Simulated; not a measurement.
# Energies of collinear orders in CdCr₂Se₄

CdCr₂Se₄, cubic, space group Fd3̄m (No. 227), a = 10.740 Å. Several collinear patterns were run to self-consistency, and a Heisenberg model was made from the exchange couplings of one of them. Level: PBE+U, with U = 3.5 eV on Cr d.

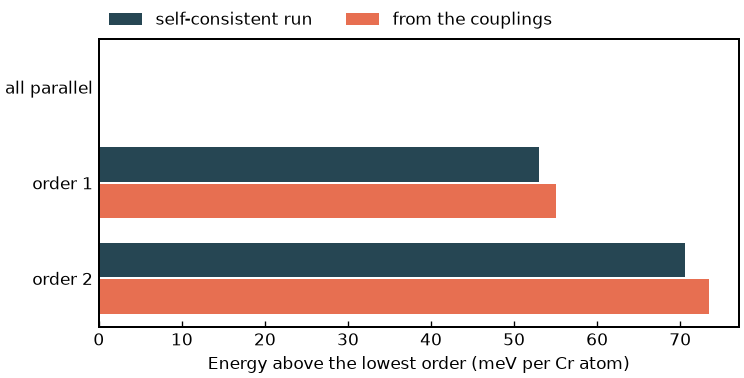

The table tells how many Cr neighbours at a given distance are antiparallel, on average over the atoms, for the strongest couplings that tell these orders apart (J in meV). Turning one neighbour from parallel to antiparallel adds 2J to the energy per atom.

```
       order  of 6 at 3.80 Å (J = 9.02)  of 12 at 6.58 Å (J = 0.10)  self-consistent (meV)  from couplings (meV)
all parallel                          0                           0                   0.00                  0.00
     order 1                          3                           6                   53.0                  55.1
     order 2                          4                           8                   70.6                  73.4
```

Of the three collinear orders, the one with all moments parallel is lowest. Order 2 costs the most, 70.6 meV. Other patterns weren't tried. The couplings were taken from small rotations of the moments in the lowest state alone, yet they place the other orders to within 2.85 meV. The measured Curie temperature is about 129 K (arXiv:0907.5087).

Values given without a source come from calculations.

Measured cost of the runs behind these results (PBE+U, spin-polarised, Cr2CdSe4, 14 atoms, k-mesh 6×6×6, cutoff 420 eV), all on 8 threads of Arm Neoverse V2, shared host:

| run | runs | wall time |
| --- | --- | --- |
| SCF | 3 | 31 s to 1.9 min each |
| SCF, exchange couplings and bands, from a saved state | 1 | 31 min |

Each time is that of one step. Some steps read the files of earlier runs, which need not all be listed here.
